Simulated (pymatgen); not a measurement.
# X-ray powder lines of ZnSe

ZnSe is cubic, space group F4̄3m (No. 216). This is a computed pattern, not a measured one: kinematic X-ray intensities for Cu Kα radiation (1.5418 Å) from 0° to 80°, with the atoms at rest and neutral spherical atoms. Lines under 1 % of the strongest are left out. Each line is drawn as a peak 0.24° wide.

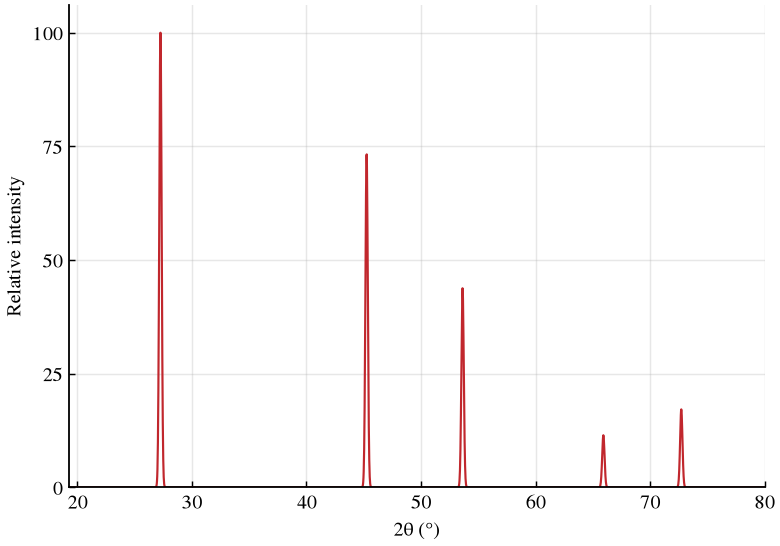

**Which spacing of lattice planes gives the strongest line?** d = λ / (2 sin θ) = 1.5418 / (2 × sin 13.625°) = 3.273 Å; the planes are (111).

**Where would the line at 45.25° stand with Mo Kα radiation (0.71073 Å)?** The spacing stays at 2.004 Å, so sin θ = 0.71073 / (2 × 2.004) = 0.1773 and 2θ = 20.4°.

**The line at 45.25° is (220). How long is the edge of the cubic cell?** a = d√8 = 2.004 × 2.828 = 5.67 Å.

Run time: 2.8 s on 1 thread of Arm Neoverse N1, shared host (pymatgen, X-ray powder pattern, ZnSe).
